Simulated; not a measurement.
**TiO2: one atom moved over a plane**

Aim: for TiO2, map the energy of atom 1 (Ti) over a plane.

Computed with an electronic-structure code (DFT r2SCAN+U, scalar-relativistic, plane waves, PAW, unless a step's input says otherwise).

## Step 1: The starting structure

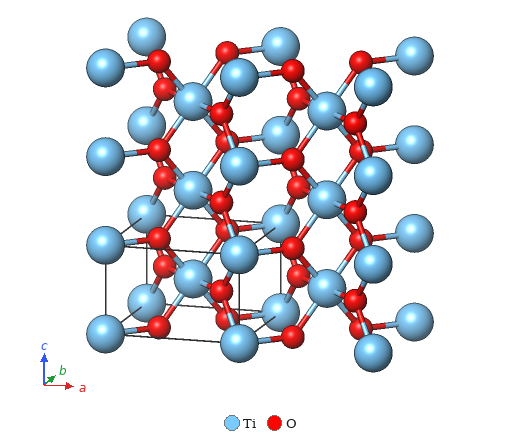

The starting structure, seen slightly off an axis (titanium blue, oxygen red). 2×1×3 cells are drawn. Atoms on the faces are drawn again on the opposite ones.

As a file:

```cif
data_structure
_symmetry_space_group_name_H-M 'P4_2/mnm'
_symmetry_Int_Tables_number 136
_cell_length_a 4.5974
_cell_length_b 4.5974
_cell_length_c 2.9929
_cell_angle_alpha 90.000
_cell_angle_beta 90.000
_cell_angle_gamma 90.000
_cell_volume 63.26
loop_
_atom_site_label
_atom_site_type_symbol
_atom_site_symmetry_multiplicity
_atom_site_Wyckoff_symbol
_atom_site_fract_x
_atom_site_fract_y
_atom_site_fract_z
_atom_site_occupancy
Ti1 Ti 2 a 0.00000 0.00000 0.00000 1
O1 O 4 f 0.30514 0.30514 0.00000 1
```

It is the result of an earlier relaxation at this level (volume 10.54 Å³/atom; gap on the mesh: 2.70 eV).

## Step 2: The reference cell

The reference gives a free energy of -7286.2063 eV, pressure 0.01 GPa, largest force 0.003 eV/Å and gap on the mesh 2.70 eV. It was computed beforehand with the settings of the runs below.

## Step 3: The scan: one atom moved over a plane

Atom 1 (Ti) is moved by p along (1.000, 0.000, 0.000) and q along (0.000, 0.000, 1.000) (Å), all else fixed; its images in the other cells move with it. Points alike by symmetry are run once.

## Step 4: At p = -0.600, q = -0.600

input.yaml reads:

```yaml
crystal:
  lattice:
    - [4.5973635523, 0.0, 0.0]
    - [0.0, 4.5973635523, 0.0]
    - [0.0, 0.0, 2.9928841877]
  atoms:
    - { symbol: Ti, position: [-0.130509583, 0.0, -0.2004755154] }
    - { symbol: Ti, position: [0.5, 0.5, 0.5] }
    - { symbol: O, position: [0.3051400959, 0.3051400959, 0.0] }
    - { symbol: O, position: [0.1948599041, 0.8051400959, 0.5] }
    - { symbol: O, position: [0.6948599041, 0.6948599041, 0.0] }
    - { symbol: O, position: [0.8051400959, 0.1948599041, 0.5] }
basis:
  ecutwfc: 500
kpoints:
  mp_grid: { grid: [6, 6, 8] }
hamiltonian:
  xc: r2scan
  hubbard: { sites: [{ species: Ti, l: d, u_eff: 4.0 }] }
scf:
  occupations: { method: gaussian, width: 0.05 }
output:
  forces: true
  stress: true
  eigenvalues: true
```

On the command line:

```sh
dft run input.yaml --threads 2 --pin off --max-ram 5120MiB --backend cpu --events-out ev --progress --plain --runs-dir out
```

The log of the run (excerpt; [...] marks lines left out):

```text
Warning: RAYON_NUM_THREADS=2 ignored (pool sized by the plan → 2); use --threads N
Ti: projections on atomic orbitals take those of the free atom [Ne] 3s2 3p6 3d2 4s2, of charge +0.00 (hamiltonian.pseudopotentials.projection_atoms); the dataset's partial waves leave at most 4.1e-7 of an orbital's norm unspanned inside its sphere
O: projections on atomic orbitals take those of the free atom [He] 2s2 2p4, of charge +0.00 (hamiltonian.pseudopotentials.projection_atoms); the dataset's partial waves leave at most 1.9e-8 of an orbital's norm unspanned inside its sphere
[...]
Pseudopotentials: kind: paw
Pseudopotential: Ti, paw, valence charge 12, recommended cutoff 500 eV (meta_gga), Ti.paw
Pseudopotential: O, paw, valence charge 6, recommended cutoff 500 eV (meta_gga), O.paw
Functional definition: r2SCAN
[...]
Crystal: 6 atoms, lattice volume = 63.257 Å³
Basis set: ecut = 500 eV, 1591 PW (Γ), exchange–correlation on 144×144×96 points (64 copies of the dense FFT grid, shifted against one another)
Bands: 30, of which v1, the nominal top of the filled ones, is band 24 counted from 1 (23 counted from 0)
Symmetry: 1 space group operations
Space group: P1 (ITA 1), of the structure as read, at distance tolerance 4.0e-5 Å
k-points: 148 of 288 (time reversal used)
[...]
SCF iter   1: F=—  HF=-7277.369714 eV  |F-HF|=—  |Δ(HF+E_count)|=         —  Δρ=1.21e-1  dr2=8.14e0  dr2_τ=1.80e0  ethr=3.10e-3  ⟨swp⟩=6.0  Hψ=17553  notcnv=0
[...]
SCF iter  11: F=-7276.333030 eV  HF=-7276.333030 eV  |F-HF|=1.07e-8  |Δ(HF+E_count)|=   4.64e-8  Δρ=1.29e-5  dr2=8.69e-8  dr2_τ=1.12e-8  ethr=2.08e-10  ⟨swp⟩=9.3  Hψ=21504  notcnv=0
[...]
SCF converged after 11 iterations
Free energy (F): -7276.333030 eV
[...]
E sigma→0 (E₀):  -7276.333030 eV
Fermi energy:    10.787326 eV
[...]
--- Forces (eV/Å), atoms counted from 1 ---
  atom   1  Ti    18.44289860   -23.12111688    27.52856587
  atom   2  Ti    -7.39104878     2.11201189    -0.21848783
  atom   3  O      1.32004632     0.01654972    -0.39720713
  atom   4  O      0.18667352    -0.67305182     0.05126754
  atom   5  O     -2.92869485    -4.32616851     1.27703208
  atom   6  O     -9.62988754    25.99206423   -28.24126714
[...]
--- Stress (GPa, compression-positive) ---
        4.585472      -6.008459      19.972007
       -6.008499      87.560753     -71.247989
       19.972034     -71.247968      71.749150
  P = ⅓ Tr σ = 54.6318 GPa (546.318 kbar)
--- Band table (eV; the first three rows and the last of 148) ---
[...]
Occupation matrices written to <dir>
```

Run time: 38 s. Hardware: 2 threads of AMD EPYC 7R43 (Zen 3), shared host; peak memory 0.89 GiB.

## Step 5: Point p = -0.600, q = 0.000

Changes to input.yaml since step 4:

```diff
@@ -6,3 +6,3 @@
   atoms:
-    - { symbol: Ti, position: [-0.130509583, 0.0, -0.2004755154] }
+    - { symbol: Ti, position: [-0.130509583, 0.0, 0.0] }
     - { symbol: Ti, position: [0.5, 0.5, 0.5] }
```

On the command line:

```sh
dft run input.yaml --threads 2 --pin off --max-ram 5120MiB --backend cpu --events-out ev --progress --plain --runs-dir out
```

The log of the run (excerpt; [...] marks lines left out):

```text
[...]
SCF converged after 11 iterations
Free energy (F): -7283.007176 eV
[...]
E sigma→0 (E₀):  -7283.007176 eV
Fermi energy:    10.882105 eV
[...]
--- Forces (eV/Å), atoms counted from 1 ---
  atom   1  Ti     9.85866115     2.19680385     0.00000000
  atom   2  Ti    -7.03837762    -0.00456286     0.00000000
  atom   3  O      1.76006657     0.54028874     0.00000000
  atom   4  O     -0.46675859    -0.47505640     0.00000000
  atom   5  O     -2.56618833    -4.97708000     0.00000000
  atom   6  O     -1.54742733     2.71967802     0.00000000
[...]
--- Stress (GPa, compression-positive) ---
       -5.823315      19.016889       0.000000
       19.016901      33.212796       0.000000
        0.000000       0.000000      25.999442
  P = ⅓ Tr σ = 17.7963 GPa (177.963 kbar)
--- Band table (eV; the first three rows and the last of 100) ---
[...]
Occupation matrices written to <dir>
```

It took 27 s on 2 threads of AMD EPYC 7R43 (Zen 3), shared host; peak memory 0.76 GiB.

## Step 6: Point p = 0.000, q = -0.600

Changes to input.yaml since step 5:

```diff
@@ -6,3 +6,3 @@
   atoms:
-    - { symbol: Ti, position: [-0.130509583, 0.0, 0.0] }
+    - { symbol: Ti, position: [0.0, 0.0, -0.2004755154] }
     - { symbol: Ti, position: [0.5, 0.5, 0.5] }
```

On the command line:

```sh
dft run input.yaml --threads 2 --pin off --max-ram 5120MiB --backend cpu --events-out ev --progress --plain --runs-dir out
```

The log of the run (excerpt; [...] marks lines left out):

```text
[...]
SCF converged after 10 iterations
Free energy (F): -7283.351058 eV
[...]
E sigma→0 (E₀):  -7283.351058 eV
Fermi energy:    10.059134 eV
[...]
--- Forces (eV/Å), atoms counted from 1 ---
  atom   1  Ti     0.00000000    -0.00000000    14.37228688
  atom   2  Ti    -0.00000000    -0.00000000    -0.08390804
  atom   3  O      0.01429703     0.01429703    -0.49342087
  atom   4  O      5.60640747    -5.60640747    -6.65077512
  atom   5  O     -0.01429703    -0.01429703    -0.49342087
  atom   6  O     -5.60640747     5.60640747    -6.65077512
[...]
--- Stress (GPa, compression-positive) ---
       29.289077     -29.818579      -0.000000
      -29.818579      29.289077      -0.000000
       -0.000000      -0.000000      28.056536
  P = ⅓ Tr σ = 28.8782 GPa (288.782 kbar)
--- Band table (eV; the first three rows and the last of 65) ---
[...]
Occupation matrices written to <dir>
```

Wall time 17 s (2 threads of AMD EPYC 7R43 (Zen 3), shared host); peak memory 0.66 GiB.

## Step 7: At p = -0.600, q = -0.300

Changes to input.yaml since step 6:

```diff
@@ -6,3 +6,3 @@
   atoms:
-    - { symbol: Ti, position: [0.0, 0.0, -0.2004755154] }
+    - { symbol: Ti, position: [-0.130509583, 0.0, -0.1002377577] }
     - { symbol: Ti, position: [0.5, 0.5, 0.5] }
@@ -25 +25,5 @@
   eigenvalues: true
+  write_density: true
+  write_potential: true
+  elf: true
+  volumetric_format: npy
```

On the command line:

```sh
dft run input.yaml --threads 2 --pin off --max-ram 5120MiB --backend cpu --events-out ev --progress --plain --runs-dir out
```

The log of the run (excerpt; [...] marks lines left out):

```text
Warning: RAYON_NUM_THREADS=2 ignored (pool sized by the plan → 2); use --threads N
Ti: projections on atomic orbitals take those of the free atom [Ne] 3s2 3p6 3d2 4s2, of charge +0.00 (hamiltonian.pseudopotentials.projection_atoms); the dataset's partial waves leave at most 4.1e-7 of an orbital's norm unspanned inside its sphere
O: projections on atomic orbitals take those of the free atom [He] 2s2 2p4, of charge +0.00 (hamiltonian.pseudopotentials.projection_atoms); the dataset's partial waves leave at most 1.9e-8 of an orbital's norm unspanned inside its sphere
[...]
[... 4 set-up lines as earlier in the session ...]
[...]
Crystal: 6 atoms, lattice volume = 63.257 Å³
[...]
SCF iter  11: F=-7281.678062 eV  HF=-7281.678062 eV  |F-HF|=1.11e-8  |Δ(HF+E_count)|=   7.20e-8  Δρ=1.09e-5  dr2=5.67e-8  dr2_τ=5.21e-9  ethr=2.08e-10  ⟨swp⟩=13.0  Hψ=32372  notcnv=0
[...]
SCF converged after 11 iterations
Free energy (F): -7281.678062 eV
[...]
E sigma→0 (E₀):  -7281.678062 eV
Fermi energy:    10.831290 eV
[...]
--- Forces (eV/Å), atoms counted from 1 ---
  atom   1  Ti    11.93117874    -2.73999786     9.75580177
  atom   2  Ti    -7.15342235     0.62703681    -0.08191011
  atom   3  O      1.55665936     0.36516888    -0.18313301
  atom   4  O     -0.39246338    -0.49801289     0.41396300
  atom   5  O     -2.74924590    -4.85724025     0.50811607
  atom   6  O     -3.19273115     7.10318211   -10.41292172
[...]
--- Stress (GPa, compression-positive) ---
       -3.848913      13.637235       9.389657
       13.637244      43.732261     -27.429011
        9.389648     -27.429001      40.710225
  P = ⅓ Tr σ = 26.8645 GPa (268.645 kbar)
--- Band table (eV; the first three rows and the last of 148) ---
[...]
Occupation matrices written to <dir>
```

Wall time 41 s (2 threads of AMD EPYC 7R43 (Zen 3), shared host); peak memory 0.87 GiB.

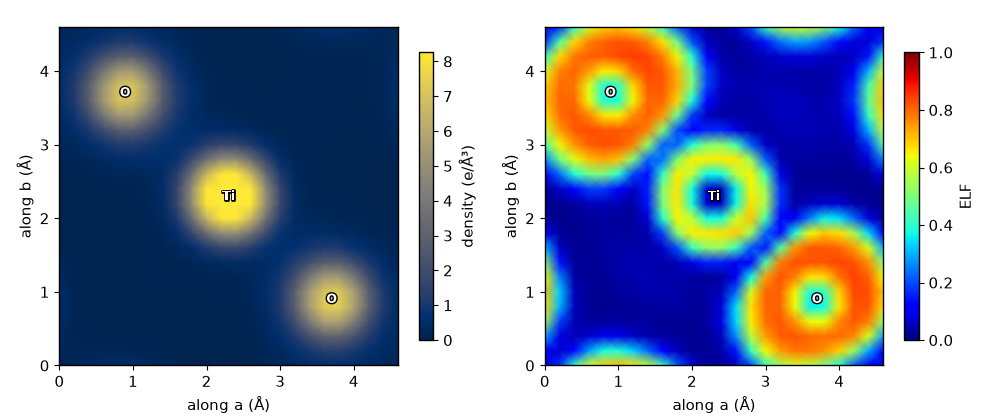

Density (left) and ELF (right) in a lattice plane of the grid's cell (edges 4.60 and 4.60 Å, at 0.500 of the third edge), which holds Ti and O. Only atoms in the plane are labelled; the density scale stops at 8.26 e/Å³. Both are smooth fields of the valence electrons: close to the nuclei they are not physical.

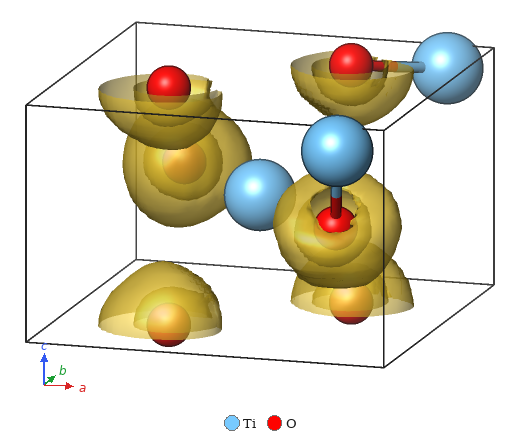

Surface of ELF = 0.79, drawn in one cell.

Maxima of ELF outside the ion cores: 0.85 in the shell around O, 0.6 Å from O; 0.85 beside O, off the lines to its neighbours, 0.6 Å from O; 0.83 on the O–Ti line, 0.7 Å from O.

## Step 8: Point p = -0.300, q = -0.600

Changes to input.yaml since step 7:

```diff
@@ -6,3 +6,3 @@
   atoms:
-    - { symbol: Ti, position: [-0.130509583, 0.0, -0.1002377577] }
+    - { symbol: Ti, position: [-0.0652547915, 0.0, -0.2004755154] }
     - { symbol: Ti, position: [0.5, 0.5, 0.5] }
@@ -25,5 +25 @@
   eigenvalues: true
-  write_density: true
-  write_potential: true
-  elf: true
-  volumetric_format: npy
```

On the command line:

```sh
dft run input.yaml --threads 2 --pin off --max-ram 5120MiB --backend cpu --events-out ev --progress --plain --runs-dir out
```

The log of the run (excerpt; [...] marks lines left out):

```text
Warning: RAYON_NUM_THREADS=2 ignored (pool sized by the plan → 2); use --threads N
Ti: projections on atomic orbitals take those of the free atom [Ne] 3s2 3p6 3d2 4s2, of charge +0.00 (hamiltonian.pseudopotentials.projection_atoms); the dataset's partial waves leave at most 4.1e-7 of an orbital's norm unspanned inside its sphere
O: projections on atomic orbitals take those of the free atom [He] 2s2 2p4, of charge +0.00 (hamiltonian.pseudopotentials.projection_atoms); the dataset's partial waves leave at most 1.9e-8 of an orbital's norm unspanned inside its sphere
[...]
[... 4 set-up lines as earlier in the session ...]
[...]
Crystal: 6 atoms, lattice volume = 63.257 Å³
[...]
SCF iter  11: F=-7281.302958 eV  HF=-7281.302958 eV  |F-HF|=4.23e-9  |Δ(HF+E_count)|=   6.88e-8  Δρ=6.73e-6  dr2=2.00e-8  dr2_τ=2.69e-9  ethr=2.08e-10  ⟨swp⟩=11.0  Hψ=19966  notcnv=0
[...]
SCF converged after 11 iterations
Free energy (F): -7281.302958 eV
[...]
E sigma→0 (E₀):  -7281.302958 eV
Fermi energy:    10.444943 eV
[...]
--- Forces (eV/Å), atoms counted from 1 ---
  atom   1  Ti    12.95573958   -13.58176196    18.38848472
  atom   2  Ti    -4.26382037     1.17971148    -0.11449235
  atom   3  O      0.44896541     0.08890295    -0.44265552
  atom   4  O      1.58197619    -1.47254620    -1.65695648
  atom   5  O     -0.69482349    -0.77080412    -0.08364398
  atom   6  O    -10.02801087    14.55654888   -16.09071596
[...]
--- Stress (GPa, compression-positive) ---
       22.149440     -25.111721      18.599216
      -25.111742      45.192648     -34.819051
       18.599245     -34.819081      41.265067
  P = ⅓ Tr σ = 36.2024 GPa (362.024 kbar)
--- Band table (eV; the first three rows and the last of 148) ---
[...]
Occupation matrices written to <dir>
```

Wall time 37 s (2 threads of AMD EPYC 7R43 (Zen 3), shared host); peak memory 0.9 GiB.

## Step 9: p = -0.300, q = 0.000

Changes to input.yaml since step 8:

```diff
@@ -6,3 +6,3 @@
   atoms:
-    - { symbol: Ti, position: [-0.0652547915, 0.0, -0.2004755154] }
+    - { symbol: Ti, position: [-0.0652547915, 0.0, 0.0] }
     - { symbol: Ti, position: [0.5, 0.5, 0.5] }
```

On the command line:

```sh
dft run input.yaml --threads 2 --pin off --max-ram 5120MiB --backend cpu --events-out ev --progress --plain --runs-dir out
```

The log of the run (excerpt; [...] marks lines left out):

```text
[...]
SCF converged after 11 iterations
Free energy (F): -7285.375299 eV
[...]
E sigma→0 (E₀):  -7285.375299 eV
Fermi energy:    10.625897 eV
[...]
--- Forces (eV/Å), atoms counted from 1 ---
  atom   1  Ti     5.50888814    -0.72100716     0.00000000
  atom   2  Ti    -4.09394085    -0.00777489     0.00000000
  atom   3  O      0.69140866     0.36808961     0.00000000
  atom   4  O     -0.61117348     0.10487892     0.00000000
  atom   5  O     -0.52594057    -0.79259763     0.00000000
  atom   6  O     -0.96925604     1.04842820     0.00000000
[...]
--- Stress (GPa, compression-positive) ---
       -1.062698       5.162494       0.000000
        5.162494       7.985731       0.000000
        0.000000       0.000000       7.660870
  P = ⅓ Tr σ = 4.8613 GPa (48.613 kbar)
--- Band table (eV; the first three rows and the last of 100) ---
[...]
Occupation matrices written to <dir>
```

Wall time 25 s (2 threads of AMD EPYC 7R43 (Zen 3), shared host); peak memory 0.76 GiB.

## Step 10: Point p = 0.000, q = -0.300

Changes to input.yaml since step 9:

```diff
@@ -6,3 +6,3 @@
   atoms:
-    - { symbol: Ti, position: [-0.0652547915, 0.0, 0.0] }
+    - { symbol: Ti, position: [0.0, 0.0, -0.1002377577] }
     - { symbol: Ti, position: [0.5, 0.5, 0.5] }
```

On the command line:

```sh
dft run input.yaml --threads 2 --pin off --max-ram 5120MiB --backend cpu --events-out ev --progress --plain --runs-dir out
```

The log of the run (excerpt; [...] marks lines left out):

```text
[...]
SCF converged after 10 iterations
Free energy (F): -7285.835431 eV
[...]
E sigma→0 (E₀):  -7285.835431 eV
Fermi energy:    10.288765 eV
[...]
--- Forces (eV/Å), atoms counted from 1 ---
  atom   1  Ti     0.00000000    -0.00000000     3.44627134
  atom   2  Ti     0.00000000    -0.00000000    -0.02511036
  atom   3  O      0.03262018     0.03262018    -0.18218807
  atom   4  O      0.99879233    -0.99879233    -1.52839152
  atom   5  O     -0.03262018    -0.03262018    -0.18218807
  atom   6  O     -0.99879233     0.99879233    -1.52839152
[...]
--- Stress (GPa, compression-positive) ---
        5.882312      -6.203109      -0.000000
       -6.203109       5.882312      -0.000000
       -0.000000      -0.000000       8.428298
  P = ⅓ Tr σ = 6.7310 GPa (67.310 kbar)
--- Band table (eV; the first three rows and the last of 65) ---
[...]
Occupation matrices written to <dir>
```

Wall time 15 s (2 threads of AMD EPYC 7R43 (Zen 3), shared host); peak memory 0.65 GiB.

## Step 11: Point p = -0.300, q = -0.300

Changes to input.yaml since step 10:

```diff
@@ -6,3 +6,3 @@
   atoms:
-    - { symbol: Ti, position: [0.0, 0.0, -0.1002377577] }
+    - { symbol: Ti, position: [-0.0652547915, 0.0, -0.1002377577] }
     - { symbol: Ti, position: [0.5, 0.5, 0.5] }
```

On the command line:

```sh
dft run input.yaml --threads 2 --pin off --max-ram 5120MiB --backend cpu --events-out ev --progress --plain --runs-dir out
```

The log of the run (excerpt; [...] marks lines left out):

```text
Warning: RAYON_NUM_THREADS=2 ignored (pool sized by the plan → 2); use --threads N
Ti: projections on atomic orbitals take those of the free atom [Ne] 3s2 3p6 3d2 4s2, of charge +0.00 (hamiltonian.pseudopotentials.projection_atoms); the dataset's partial waves leave at most 4.1e-7 of an orbital's norm unspanned inside its sphere
O: projections on atomic orbitals take those of the free atom [He] 2s2 2p4, of charge +0.00 (hamiltonian.pseudopotentials.projection_atoms); the dataset's partial waves leave at most 1.9e-8 of an orbital's norm unspanned inside its sphere
[...]
[... 4 set-up lines as earlier in the session ...]
[...]
Crystal: 6 atoms, lattice volume = 63.257 Å³
[...]
SCF iter  11: F=-7284.689707 eV  HF=-7284.689707 eV  |F-HF|=5.22e-8  |Δ(HF+E_count)|=   5.59e-9  Δρ=1.20e-5  dr2=7.66e-8  dr2_τ=1.29e-8  ethr=2.08e-10  ⟨swp⟩=10.9  Hψ=20274  notcnv=0
[...]
SCF converged after 11 iterations
Free energy (F): -7284.689707 eV
[...]
E sigma→0 (E₀):  -7284.689707 eV
Fermi energy:    10.601316 eV
[...]
--- Forces (eV/Å), atoms counted from 1 ---
  atom   1  Ti     7.40570227    -3.32669658     5.49048888
  atom   2  Ti    -4.08600948     0.36810508    -0.03100380
  atom   3  O      0.56314906     0.25732340    -0.15927963
  atom   4  O     -0.36569022    -0.10558491     0.18261135
  atom   5  O     -0.67784358    -0.87541803    -0.03243599
  atom   6  O     -2.83932904     3.68233051    -5.45047399
[...]
--- Stress (GPa, compression-positive) ---
        3.503366      -1.255816       8.862324
       -1.255812      15.533972     -13.738052
        8.862322     -13.738062      18.324611
  P = ⅓ Tr σ = 12.4540 GPa (124.540 kbar)
--- Band table (eV; the first three rows and the last of 148) ---
[...]
Occupation matrices written to <dir>
```

It took 38 s on 2 threads of AMD EPYC 7R43 (Zen 3), shared host; peak memory 0.89 GiB.

## Step 12: All points together

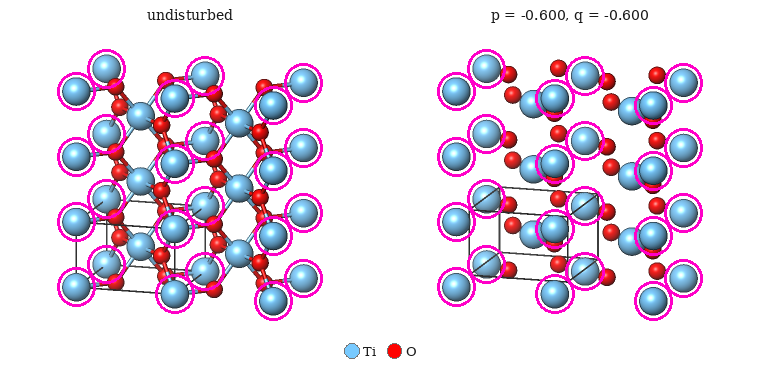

The undisturbed cell and the costliest point of the scan, at one scale, with neighbouring cells. Atom 1 and its images are ringed.

Energy above the undisturbed cell in eV/cell; points alike by symmetry are filled in, and a dash was not computed:

```csv
p \ q,-0.600,-0.300,0.000,0.300,0.600
-0.600,9.873,4.528,3.199,4.528,9.873
-0.300,4.903,1.517,0.831,1.517,4.903
0.000,2.855,0.371,0.000,0.371,2.855
0.300,4.903,1.517,0.831,1.517,4.903
0.600,9.873,4.528,3.199,4.528,9.873
```

Pressure in GPa:

| p \ q | -0.600 | -0.300 | 0.000 | 0.300 | 0.600 |
| --- | --- | --- | --- | --- | --- |
| -0.600 | 54.6 | 26.9 | 17.8 | 26.9 | 54.6 |
| -0.300 | 36.2 | 12.5 | 4.9 | 12.5 | 36.2 |
| 0.000 | 28.9 | 6.7 | 0.0 | 6.7 | 28.9 |
| 0.300 | 36.2 | 12.5 | 4.9 | 12.5 | 36.2 |
| 0.600 | 54.6 | 26.9 | 17.8 | 26.9 | 54.6 |

Gap on the mesh in eV:

```csv
p \ q,-0.600,-0.300,0.000,0.300,0.600
-0.600,1.90,1.92,1.99,1.92,1.90
-0.300,2.73,2.49,2.29,2.49,2.73
0.000,3.53,3.00,2.70,3.00,3.53
0.300,2.73,2.49,2.29,2.49,2.73
0.600,1.90,1.92,1.99,1.92,1.90
```

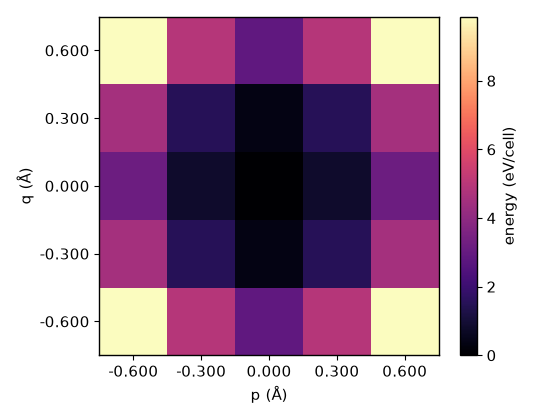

The energy map; blank cells were not computed.

## Step 13: What came out

| quantity | value |
| --- | --- |
| highest point | 9.873 eV/cell at (p, q) = (-0.600, -0.600) |
| lowest point away from the origin | 0.371 eV/cell at (0.000, -0.300) |

**Reading.** No computed point lies below the origin. Read as harmonic, the points at ±0.300 Å give force constants of 18.47 eV/Å² along p and 8.24 eV/Å² along q: the atom moves more easily along q. The gap on the mesh runs from 1.90 to 3.53 eV over the map. Where forces pass 15 eV/Å atoms stand far too close, the PAW spheres overlap strongly and those numbers are rough.
